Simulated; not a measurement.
# ZnCu₂SnSe₄: crystal structure

ZnCu₂SnSe₄ (space group I4̄, No. 82), with a = 5.763 Å and c = 11.525 Å. Cell and atoms were relaxed with PBE.

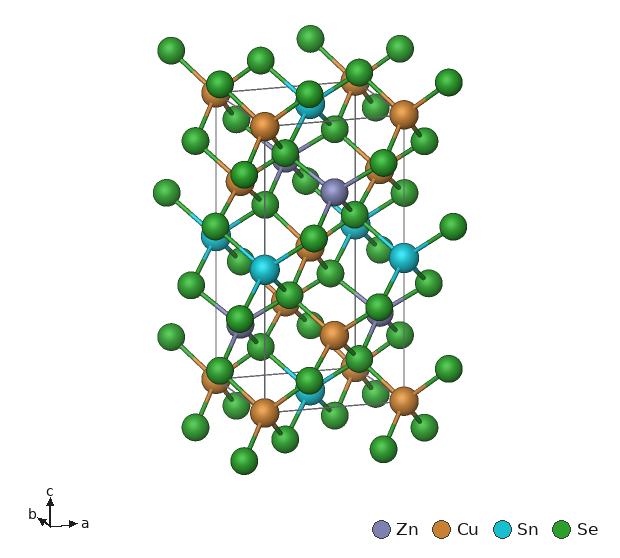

Thin lines mark the conventional cell. Atoms beyond the cell are drawn where they complete the neighbours of those inside.

**By how many Se atoms is Zn surrounded, and in which shape?** Four Se, at the corners of a tetrahedron, 2.50 Å away.

**How many Se atoms surround each Cu, and how are they arranged?** Four Se, at the corners of a tetrahedron, 2.43–2.44 Å away.

**How many Se atoms surround each Sn, and how are they arranged?** Four Se, at the corners of a regular tetrahedron, 2.63 Å away.

**And seen from Se: to which atoms is it bound?** To two Cu, one Sn and one Zn.

The run (cell relaxation, PBE, ZnCu2SnSe4, 8 atoms, k-mesh 12×12×12, cutoff 420 eV) took 20 s on 1 × NVIDIA GB200 (shared by up to 2 runs) with 16 threads of Arm Neoverse V2, shared host.
